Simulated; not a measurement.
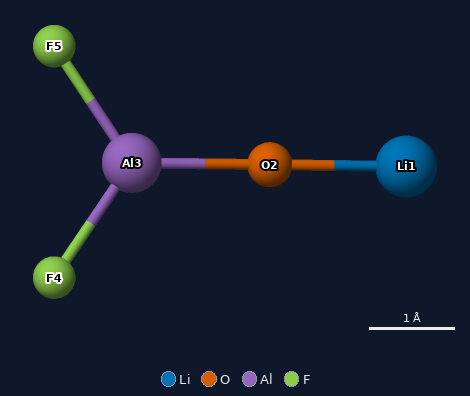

Fig. 1: The structure (ball-and-stick view, seen at a tilt; atoms are numbered from 1 in the order of the input). Sticks mark near contacts.

Single-point calculation of AlLiOF$_{2}$

AlLiOF$_{2}$, SMILES [Li][O][Al]([F])[F], computed with RHF-CCSD(T), frozen core/def2-TZVPP.

The geometry is a minimum found at another level. The geometry comes from this level: PBE0-D4/def2-TZVP.

## Input file
```yaml
crystal:
  periodic: [false, false, false]
  atoms:
    - {symbol: Li, position_ang: [-1.551753, -1.248278, 1.759973]}
    - {symbol: O, position_ang: [-0.601989, -0.484564, 0.682799]}
    - {symbol: Al, position_ang: [0.358124, 0.288055, -0.406172]}
    - {symbol: F, position_ang: [1.408642, -0.483274, -1.423403]}
    - {symbol: F, position_ang: [0.386985, 1.928061, -0.613197]}
basis:
  gaussian: {orbitals: def2-TZVPP}
correlation: {method: ccsd_t}
```

Run on 2 threads of Arm Neoverse V2, 23 GiB of memory available, shared host.

Launched with:
```bash
dft run in.yaml --threads 2 --pin off --events-out ev --progress --plain --max-ram 4352MiB
```

## What the program printed
```
Functional definition: HF
  name "HF"
  cite "Fock, Z. Phys. 61, 126 (1930) doi:10.1007/BF01340294"
  parent pbe
  exchange = exact_x
  correlation = 0
1020 factors; integrals over basis functions are off by at most 1.1e-3 eV
mean field evaluation 1: about -14238.6559 eV, gradient 6.3e1 eV
mean field evaluation 2: about -14238.7322 eV, gradient 6.4e1 eV
mean field evaluation 4: about -14245.2457 eV, gradient 3.9e0 eV
mean field evaluation 8: about -14245.3361 eV, gradient 3.6e-1 eV
mean field evaluation 16: about -14245.3374 eV, gradient 2.0e-6 eV
mean field -14245.33738016 eV, -523.5064928844 hartree, gradient 2.0e-6 eV, S^2 0.000000; 0 other end points of the search recorded, 0 dependent functions left out
8 core orbitals not correlated: weight in the atoms' cores, before any rotation towards them, 1.000 or more for the frozen orbitals, at most 0.000 for the correlated occupied ones
reference -14245.33738016 eV, -523.5064928844 hartree; 13, 13 occupied and 133, 133 virtual orbitals, 1020 factors
second order -23.30463685 eV of doubles, -0.00000000 eV of singles
cycle   1  -22.73665450 eV  change    5.7e-1 eV  update   1.1e-1
cycle   2  -23.19059501 eV  change   -4.5e-1 eV  update   3.3e-2
cycle   3  -23.31386045 eV  change   -1.2e-1 eV  update   1.5e-2
cycle   4  -23.29952794 eV  change    1.4e-2 eV  update   3.8e-3
cycle   5  -23.29435132 eV  change    5.2e-3 eV  update   1.3e-3
cycle   6  -23.29497961 eV  change   -6.3e-4 eV  update   4.5e-4
cycle   7  -23.29506372 eV  change   -8.4e-5 eV  update   1.4e-4
cycle   8  -23.29496322 eV  change    1.0e-4 eV  update   5.4e-5
cycle   9  -23.29494082 eV  change    2.2e-5 eV  update   1.6e-5
perturbative correction -0.69279334 eV, -0.0254596855 hartree
Total energy: -14269.32511432 eV, -524.3880258551 hartree
```

## Results in brief

```csv
quantity,value
outcome,converged
total energy,−14269.3251 eV
mean-field energy,−14245.3374 eV
CCSD correlation,−23.2949 eV
(T) correction,−0.6928 eV
T1 diagnostic,0.013
SCF solution under orbital rotations,stable
wall time,9.5 s (CPU time 19 s)
peak memory,0.82 GiB
```
